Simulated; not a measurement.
# Electron bands of BN

BN (space group P6₃mc, No. 186); a = 2.555 Å and c = 4.225 Å. The bands below were computed with PBE (a plane-wave cutoff of 420 eV and 12 × 12 × 6 k-points). Dots are the computed points. Zero is the top of the valence band.

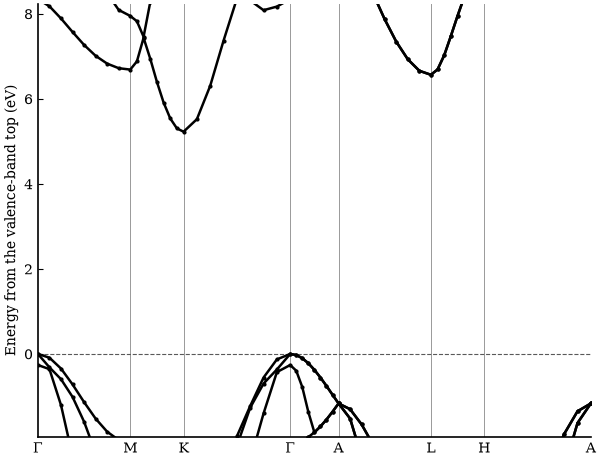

**Where on the path does the valence band peak?** At Γ.

**Where does the lowest empty state lie?** At K.

**Is the gap on this path direct, and how large is it?** Indirect, 5.23 eV; the smallest vertical gap is 8.23 eV.

PBE as a rule gives too small a gap, so the measured one is probably larger.

What the underlying runs cost (PBE, BN, 4 atoms, k-mesh 12×12×6, cutoff 420 eV), all on 2 threads of Arm Neoverse V2, shared host:

| run | dense mesh | wall time |
| --- | --- | --- |
| cell relaxation | – | 3.5 s |
| SCF, dense-mesh levels and bands, from a saved state | 24×24×12 | 6.4 s |
